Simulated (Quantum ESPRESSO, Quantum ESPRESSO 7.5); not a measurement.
## Ag: work function by face

Which face of Ag holds its electrons most tightly, and does packing explain the order?

Calculated with Quantum ESPRESSO 7.5; plane-wave DFT, PBE, PseudoDojo norm-conserving pseudopotentials (geometry by pw.x at PBE, GBRV ultrasoft).

**Measured values to reproduce.**

“Anisotropic work function of elemental crystals” (2019, arxiv:1902.07811) quotes from earlier work for Ag (clean single-crystal faces): work function of (111) (clean (111) face) 4.53 eV; work function of (100) (clean (100) face) 4.36 eV; work function of (110) (clean (110) face) 4.1 eV.

### Step 1. The structure

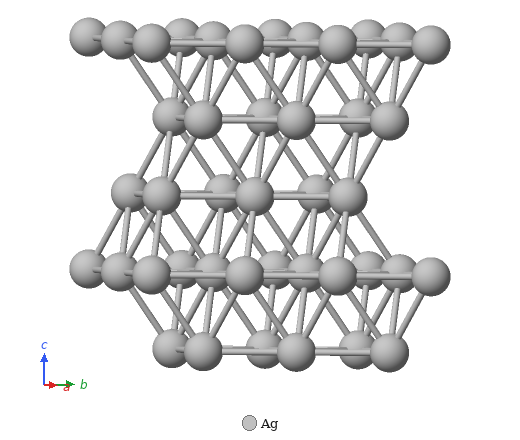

The cell as given, from the side, with the c axis up (silver light grey). 2×3×1 cells are drawn. Some periodic images of atoms are drawn too.

The cell holds 5 atoms: 5 Ag. Its edges and angles: a = 2.892 Å, b = 2.892 Å, c = 25.445 Å, α = 90.0°, β = 90.0°, γ = 60.0°. It derives from Ag. Vacuum lies along c.

### Step 2. Relaxing the ions of (111), PBE

The free layers are relaxed; atoms flagged 0 0 0 stay at their bulk places.

File 111.relax.in:

```
&control
  prefix = '111.relax'
  outdir = './out'
  pseudo_dir = './pseudo'
  nstep = 40
  forc_conv_thr = 0.001
  calculation = 'relax'
/
&system
  ibrav = 0
  nat = 5
  ntyp = 1
  ecutwfc = 40
  ecutrho = 200
  occupations = 'smearing'
  smearing = 'mv'
  degauss = 0.02
/
&electrons
  conv_thr = 1e-07
  mixing_beta = 0.4
  electron_maxstep = 120
  mixing_mode = 'local-TF'
/
&ions
/
ATOMIC_SPECIES
  Ag  107.8682  ag_pbe_v1.4.uspp.F.UPF
CELL_PARAMETERS angstrom
  2.89206673505298 0.00000000000000 0.00000000000000
  1.44603336752649 2.50460326199580 0.00000000000000
  0.00000000000000 0.00000000000000 25.44545040394228
ATOMIC_POSITIONS crystal
  Ag  0.666666666700 0.666666666700 0.314398050457
  Ag  0.000000000000 0.000000000000 0.407199025229
  Ag  0.333333333300 0.333333333300 0.500000000000 0 0 0
  Ag  0.666666666700 0.666666666700 0.592800974771
  Ag  0.000000000000 0.000000000000 0.685601949543
K_POINTS automatic
  12 12 1 0 0 0
```

On the command line:

```bash
OMP_NUM_THREADS=1 mpirun -n 4 pw.x -nk 4 -in 111.relax.in > 111.relax.out
```

The log of the run:

```text
Program PWSCF v.7.5 starts
[citation notice left out]

     Parallel version (MPI & OpenMP), running on       4 processor cores
     Number of MPI processes:                 4
     Threads/MPI process:                     1

     MPI processes distributed on     1 nodes
[...]
Current dimensions of program PWSCF are:
     Max number of different atomic species (ntypx) = 10
     Max number of k-points (npk) =  40000
     Max angular momentum in pseudopotentials (lmaxx) =  4
     Message from routine setup:
     using ibrav=0 with symmetry is DISCOURAGED, use correct ibrav instead

     K-points division:     npool     =       4
     Subspace diagonalization in iterative solution of the eigenvalue problem:
     a serial algorithm will be used

     G-vector sticks info
     --------------------
     sticks:   dense  smooth     PW     G-vecs:    dense   smooth      PW
     Sum         421     313    109                59581    42109    7911

     Using Slab Decomposition

     bravais-lattice index     =            0
     lattice parameter (alat)  =       5.4652  a.u.
     unit-cell volume          =    1243.8099 (a.u.)^3
     number of atoms/cell      =            5
     number of atomic types    =            1
     number of electrons       =        95.00
     number of Kohn-Sham states=           58
     kinetic-energy cutoff     =      40.0000  Ry
     charge density cutoff     =     200.0000  Ry
     scf convergence threshold =      1.0E-07
     mixing beta               =       0.4000
     number of iterations used =            8  local-TF  mixing
     energy convergence thresh.=      1.0E-04
     force convergence thresh. =      1.0E-03
     Exchange-correlation=  SLA  PW   PBX  PBC
                           (   1   4   3   4   0   0   0)
     nstep                     =           40

     celldm(1)=   5.465214  celldm(2)=   0.000000  celldm(3)=   0.000000
     celldm(4)=   0.000000  celldm(5)=   0.000000  celldm(6)=   0.000000

     crystal axes: (cart. coord. in units of alat)
               a(1) = (   1.000000   0.000000   0.000000 )
               a(2) = (   0.500000   0.866025   0.000000 )
               a(3) = (   0.000000   0.000000   8.798362 )

     reciprocal axes: (cart. coord. in units 2 pi/alat)
               b(1) = (  1.000000 -0.577350  0.000000 )
               b(2) = (  0.000000  1.154701  0.000000 )
               b(3) = (  0.000000  0.000000  0.113658 )

     PseudoPot. # 1 for Ag read from file:
     ./pseudo/ag_pbe_v1.4.uspp.F.UPF
     Pseudo is Ultrasoft + core correction, Zval = 19.0
     Generated by new atomic code, or converted to UPF format
     Using radial grid of  887 points,  6 beta functions with:
                l(1) =   0
                l(2) =   0
                l(3) =   1
                l(4) =   1
                l(5) =   2
                l(6) =   2
     Q(r) pseudized with  6 coefficients,  rinner =    1.300   1.300   1.300
                                                       1.300   1.300

     atomic species   valence    mass     pseudopotential
     Ag               19.00   107.86820     Ag( 1.00)

     12 Sym. Ops., with inversion, found ( 6 have fractional translation)

   Cartesian axes

     site n.     atom                  positions (alat units)
         1        Ag     tau(   1) = (   1.0000000   0.5773503   2.7661879  )
         2        Ag     tau(   2) = (   0.0000000   0.0000000   3.5826845  )
         3        Ag     tau(   3) = (   0.5000000   0.2886751   4.3991811  )
         4        Ag     tau(   4) = (   1.0000000   0.5773503   5.2156776  )
         5        Ag     tau(   5) = (   0.0000000   0.0000000   6.0321742  )

     number of k points=    19  Marzari-Vanderbilt smearing, width (Ry)=  0.0200
                       cart. coord. in units 2pi/alat
        k(    1) = (   0.0000000   0.0000000   0.0000000), wk =   0.0138889
        k(    2) = (   0.0000000   0.0962250   0.0000000), wk =   0.0833333
        k(    3) = (   0.0000000   0.1924501   0.0000000), wk =   0.0833333
        k(    4) = (   0.0000000   0.2886751   0.0000000), wk =   0.0833333
        k(    5) = (   0.0000000   0.3849002   0.0000000), wk =   0.0833333
        k(    6) = (   0.0000000   0.4811252   0.0000000), wk =   0.0833333
        k(    7) = (   0.0000000  -0.5773503   0.0000000), wk =   0.0416667
        k(    8) = (   0.0833333   0.1443376   0.0000000), wk =   0.0833333
        k(    9) = (   0.0833333   0.2405626   0.0000000), wk =   0.1666667
        k(   10) = (   0.0833333   0.3367877   0.0000000), wk =   0.1666667
[...]
k(   19) = (   0.3333333  -0.5773503   0.0000000), wk =   0.0277778

     Dense  grid:    59581 G-vectors     FFT dimensions: (  27,  27, 225)

     Smooth grid:    42109 G-vectors     FFT dimensions: (  24,  24, 200)

     Estimated max dynamical RAM per process >     118.26 MB

     Estimated total dynamical RAM >     429.39 MB

     Initial potential from superposition of free atoms

     starting charge      92.4998, renormalised to      95.0000

     negative rho (up, down):  2.879E-03 0.000E+00
     Starting wfcs are   65 randomized atomic wfcs

     total cpu time spent up to now is        1.2 secs

     per-process dynamical memory:    67.7 Mb

     Self-consistent Calculation

     iteration #  1     ecut=    40.00 Ry     beta= 0.40
     Davidson diagonalization with overlap
     ethr =  1.00E-02,  avg # of iterations =  6.2

     negative rho (up, down):  2.796E-02 0.000E+00

     total cpu time spent up to now is        4.6 secs

     total energy              =   -1478.07996002 Ry
     estimated scf accuracy    <       7.72966539 Ry

     iteration #  2     ecut=    40.00 Ry     beta= 0.40
[...]
negative rho (up, down):  4.486E-02 0.000E+00

[...]
total energy              =   -1477.81027628 Ry
     estimated scf accuracy    <       1.63158395 Ry

     iteration #  3     ecut=    40.00 Ry     beta= 0.40
[...]
negative rho (up, down):  4.383E-02 0.000E+00

[...]
total energy              =   -1478.05887198 Ry
     estimated scf accuracy    <       0.02555274 Ry

     iteration #  4     ecut=    40.00 Ry     beta= 0.40
[...]
negative rho (up, down):  3.989E-02 0.000E+00

[...]
total energy              =   -1478.05608960 Ry
     estimated scf accuracy    <       0.01573692 Ry

     iteration #  5     ecut=    40.00 Ry     beta= 0.40
[...]
negative rho (up, down):  3.675E-02 0.000E+00

[...]
iteration # 10     ecut=    40.00 Ry     beta= 0.40
[...]
negative rho (up, down):  2.274E-03 0.000E+00

[...]
End of self-consistent calculation

[...]
the Fermi energy is     5.6428 ev

!    total energy              =   -1478.05238976 Ry
     estimated scf accuracy    <          3.1E-10 Ry
     smearing contrib. (-TS)   =       0.00006183 Ry
     internal energy E=F+TS    =   -1478.05245159 Ry

     The total energy is F=E-TS. E is the sum of the following terms:
     one-electron contribution =  -10969.41260726 Ry
     hartree contribution      =    5492.97552072 Ry
     xc contribution           =    -144.87288480 Ry
     ewald contribution        =    4143.25751974 Ry

     convergence has been achieved in  10 iterations

     negative rho (up, down):  2.274E-03 0.000E+00

     Forces acting on atoms (cartesian axes, Ry/au):

     atom    1 type  1   force =     0.00000000    0.00000000   -0.00565220
     atom    2 type  1   force =     0.00000000   -0.00000000    0.00060454
     atom    3 type  1   force =     0.00000000    0.00000000    0.00000000
     atom    4 type  1   force =     0.00000000    0.00000000   -0.00060454
     atom    5 type  1   force =     0.00000000    0.00000000    0.00565220

     Total force =     0.008039     Total SCF correction =     0.000193
     Energy error            =      8.9E-05 Ry
     Gradient error          =      5.7E-03 Ry/Bohr

     number of scf cycles    =   3
     number of bfgs steps    =   2

     energy             old  =   -1478.0523007854 Ry
     energy             new  =   -1478.0523897602 Ry

     CASE: energy            _new < energy            _old

     new trust radius        =       0.0109702892 bohr
     new conv_thr            =       0.0000000010 Ry

ATOMIC_POSITIONS (crystal)
Ag               0.6666666667        0.6666666667        0.3138795413
Ag               0.0000000000       -0.0000000000        0.4073031908
Ag               0.3333333333        0.3333333333        0.5000000000    0   0   0
Ag               0.6666666667        0.6666666667        0.5926968092
Ag               0.0000000000       -0.0000000000        0.6861204587

[...]
NEW-OLD atomic charge density approx. for the potential

     negative rho (up, down):  2.234E-03 0.000E+00

     total cpu time spent up to now is       81.9 secs

     per-process dynamical memory:    74.1 Mb

[...]
!    total energy              =   -1478.05250639 Ry
[...]
Total force =     0.007045     Total SCF correction =     0.000345
[...]
number of bfgs steps    =   3
[...]
energy             new  =   -1478.0525063916 Ry
[...]
new trust radius        =       0.0164554337 bohr
[...]
!    total energy              =   -1478.05265152 Ry
[...]
Total force =     0.005961     Total SCF correction =     0.000055
[...]
number of bfgs steps    =   4
[...]
energy             new  =   -1478.0526515215 Ry
[...]
new trust radius        =       0.0246831506 bohr
[...]
!    total energy              =   -1478.05297718 Ry
[...]
Total force =     0.006224     Total SCF correction =     0.000093
[...]
number of bfgs steps    =   6
[...]
energy             new  =   -1478.0529771844 Ry
[...]
new trust radius        =       0.0394799698 bohr
[...]
Self-consistent Calculation

     iteration #  1     ecut=    40.00 Ry     beta= 0.40
     Davidson diagonalization with overlap
     ethr =  1.00E-06,  avg # of iterations =  7.2

     negative rho (up, down):  2.490E-03 0.000E+00

     total cpu time spent up to now is      203.6 secs

     total energy              =   -1478.05345009 Ry
     estimated scf accuracy    <       0.00957569 Ry

[...]
iteration # 11     ecut=    40.00 Ry     beta= 0.40
[...]
negative rho (up, down):  2.133E-03 0.000E+00

[...]
End of self-consistent calculation

          k = 0.0000 0.0000 0.0000 (  5425 PWs)   bands (ev):

   -86.3281 -86.3276 -86.2500 -86.0920 -86.0920 -49.8346 -49.8002 -49.7438
   -49.7438 -49.7430 -49.7430 -49.7101 -49.6514 -49.6514 -49.5413 -49.5412
   -49.5144 -49.5144 -49.5144 -49.5144  -1.7862  -1.1041  -0.6322  -0.4085
    -0.4046   0.8612   0.8810   0.9236   0.9236   1.0265   1.0265   1.0279
     1.0279   1.2556   1.2556   1.2764   1.2764   1.4380   1.9328   1.9328
     1.9950   1.9950   2.2573   2.2573   2.4690   2.4690   2.6511   2.6511
     2.8575   4.8908   5.7645   9.1836   9.6979  10.0271  11.4298  11.6498
    13.9060  13.9775

          k = 0.0000 0.0962 0.0000 (  5401 PWs)   bands (ev):

   -86.3273 -86.3269 -86.2493 -86.0912 -86.0912 -49.8322 -49.7995 -49.7524
   -49.7518 -49.7460 -49.7451 -49.7092 -49.6590 -49.6533 -49.5404 -49.5403
   -49.5225 -49.5224 -49.5165 -49.5164  -1.5974  -0.9230  -0.5027  -0.2698
    -0.2487   0.7640   0.8441   0.8760   0.9853   1.0140   1.0556   1.0994
     1.1252   1.1511   1.2362   1.3398   1.3409   1.3718   1.8593   1.8686
     1.9279   2.0134   2.0994   2.2543   2.3286   2.4581   2.4681   2.6575
     3.3673   5.1804   6.1734   9.3368   9.8653  10.1535  11.5831  11.8033
    14.0694  14.1283

          k = 0.0000 0.1925 0.0000 (  5383 PWs)   bands (ev):

   -86.3252 -86.3248 -86.2473 -86.0891 -86.0891 -49.8259 -49.7981 -49.7759
   -49.7741 -49.7517 -49.7508 -49.7090 -49.6799 -49.6587 -49.5446 -49.5445
   -49.5383 -49.5382 -49.5221 -49.5220  -1.0846  -0.4714  -0.2080   0.0249
     0.1407   0.5440   0.6957   0.7424   0.8750   1.0127   1.0963   1.2062
     1.2284   1.3071   1.3189   1.3970   1.4639   1.5317   1.6395   1.7399
     1.8153   1.9016   2.0229   2.1337   2.2427   2.4640   2.6730   2.7634
     4.0513   5.8784   7.1705   9.7909  10.3683  10.5500  12.0537  12.2660
    14.5513  14.5855

          k = 0.0000 0.2887 0.0000 (  5334 PWs)   bands (ev):

   -86.3222 -86.3220 -86.2445 -86.0863 -86.0863 -49.8211 -49.8054 -49.8022
   -49.7959 -49.7596 -49.7585 -49.7111 -49.7063 -49.6661 -49.5745 -49.5745
   -49.5354 -49.5353 -49.5297 -49.5296  -0.5198  -0.1948  -0.0887   0.1382
     0.1937   0.4003   0.5194   0.7436   0.8253   1.0522   1.1284   1.2537
     1.3131   1.5103   1.5679   1.6446   1.6794   1.7568   1.7940   1.8609
     2.0109   2.0756   2.1494   2.2531   2.2593   2.4607   2.6917   3.3203
     4.8609   6.7943   8.4667  10.5363  11.2031  11.2656  12.8499  13.0400
    15.2366  15.2908

          k = 0.0000 0.3849 0.0000 (  5320 PWs)   bands (ev):

   -86.3193 -86.3191 -86.2418 -86.0835 -86.0835 -49.8426 -49.8354 -49.8051
   -49.7944 -49.7676 -49.7662 -49.7318 -49.7129 -49.6734 -49.6045 -49.6044
   -49.5372 -49.5372 -49.5326 -49.5325  -0.3972  -0.3216  -0.1719  -0.1453
     0.0845   0.2059   0.2698   0.7436   0.8873   1.0121   1.1689   1.3281
     1.4865   1.5274   1.8339   1.9284   2.1525   2.1726   2.2459   2.3003
     2.4219   2.4348   2.4994   2.5596   2.7032   2.7224   3.1482   4.2838
     5.8994   7.8761   9.8787  11.5320  12.1483  12.3154  12.5092  13.1289
    13.9423  14.1304

          k = 0.0000 0.4811 0.0000 (  5272 PWs)   bands (ev):

   -86.3171 -86.3170 -86.2398 -86.0814 -86.0814 -49.8642 -49.8574 -49.8085
   -49.7876 -49.7732 -49.7717 -49.7464 -49.7160 -49.6787 -49.6260 -49.6260
   -49.5427 -49.5426 -49.5304 -49.5304  -0.5231  -0.4579  -0.3541  -0.2962
    -0.0481   0.0353   0.1090   0.6475   0.8155   0.8854   1.0865   1.4753
     1.5808   1.6939   1.9562   2.1632   2.3138   2.3727   2.5594   2.6100
     2.6268   2.6727   2.7811   2.8508   2.8670   4.2864   4.8110   5.7209
     7.0847   8.6301   9.9597  10.4829  11.1364  11.9399  13.0480  13.1487
    13.6749  13.9990

[...]
k = 0.0833 0.2406 0.0000 (  5328 PWs)   ba
[key lines of the parts left out:]
total energy              =   -1478.05307640 Ry
the Fermi energy is     5.6227 ev
convergence has been achieved in  11 iterations
```

Run time: 5.8 min. Hardware: 4 MPI ranks of Arm Neoverse V2, shared host; peak memory 0.59 GiB; 23 min of CPU time.

Step by step:

| step | energy less that of the first step (eV) | largest force (eV/Å) |
| --- | --- | --- |
| 1 | 0.0000 | 0.1709 |
| 2 | -0.0012 | 0.1529 |
| 3 | -0.0024 | 0.1453 |
| 4 | -0.0040 | 0.1279 |
| 5 | -0.0060 | 0.1028 |
| 6 | -0.0083 | 0.0708 |
| 7 | -0.0104 | 0.1094 |
| 8 | -0.0118 | 0.1354 |
| 9 | -0.0128 | 0.1348 |
| 10 | -0.0143 | 0.1157 |
| 11 | -0.0164 | 0.0515 |
| 12 | -0.0169 | 0.0163 |

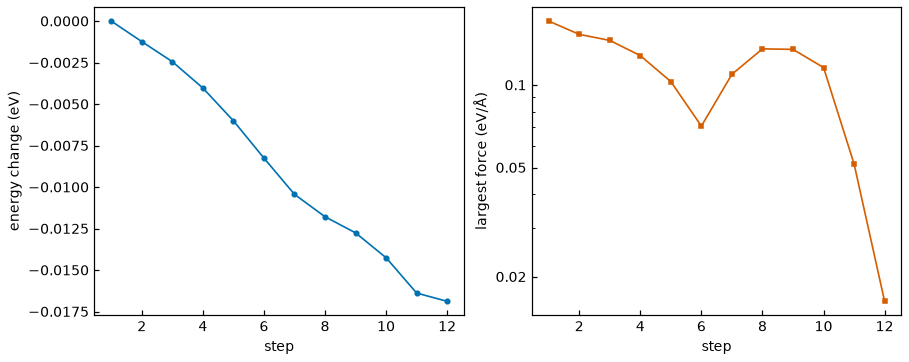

Energy and largest force along the relaxation.

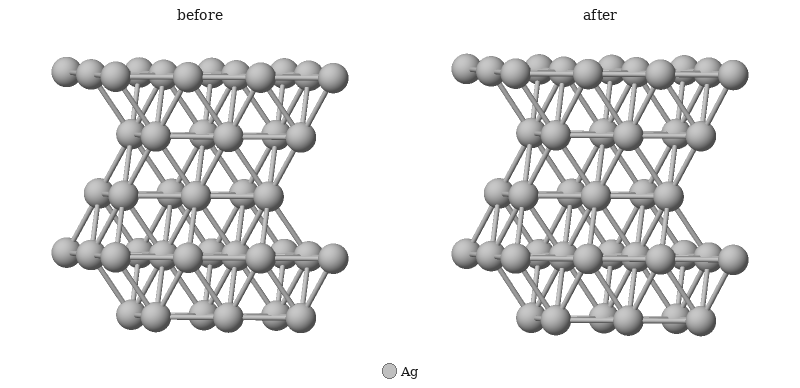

Before and after, at one scale.

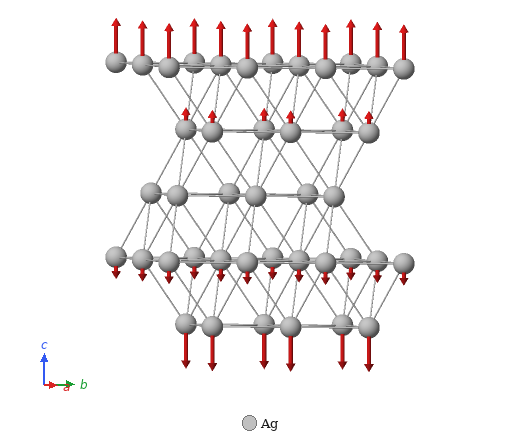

Displacements in the relaxation, exaggerated; the longest in the cell stands for 0.12 Å. 2×3×1 cells are drawn. Some periodic images of atoms are drawn too.

The atoms that moved most (Å):

| atom | dx | dy | dz | length |
| --- | --- | --- | --- | --- |
| Ag1 | 0.000 | 0.000 | -0.121 | 0.121 |
| Ag5 | 0.000 | 0.000 | 0.121 | 0.121 |
| Ag4 | 0.000 | 0.000 | 0.044 | 0.044 |
| Ag2 | 0.000 | 0.000 | -0.044 | 0.044 |

Final coordinates:

```cif
data_structure
_symmetry_space_group_name_H-M 'P 1'
_symmetry_Int_Tables_number 1
_cell_length_a 2.8921
_cell_length_b 2.8921
_cell_length_c 25.4455
_cell_angle_alpha 90.000
_cell_angle_beta 90.000
_cell_angle_gamma 60.000
_cell_volume 184.31
loop_
_atom_site_label
_atom_site_type_symbol
_atom_site_fract_x
_atom_site_fract_y
_atom_site_fract_z
_atom_site_occupancy
Ag1 Ag 0.66667 0.66667 0.30964 1
Ag2 Ag 0.00000 0.00000 0.40546 1
Ag3 Ag 0.33333 0.33333 0.50000 1
Ag4 Ag 0.66667 0.66667 0.59454 1
Ag5 Ag 0.00000 0.00000 0.69036 1
```

The relaxation lowers the energy by 3 meV an atom. On the free atoms the largest force ends at 0.016 eV/Å.

Numbers from this step:

- free energy: -20109.9417 eV
- Fermi energy: 5.610 eV

[end of part 1 of 6]

[Logs are printed without paths, hosts, clocks, repeated set-up lines and the standing remarks that a program may print on its own settings, such as how far it seeks lower states.]

[Hosts, paths, dates, database ids (printed as entryN), source tags and the programs' standing remarks are cut or masked in the printed files.]

[Maps of the electrostatic potential energy from the unnamed code leave out the sawtooth potential of an applied field or a dipole correction, so their vacuum need not be flat; planar profiles and work functions include it.]
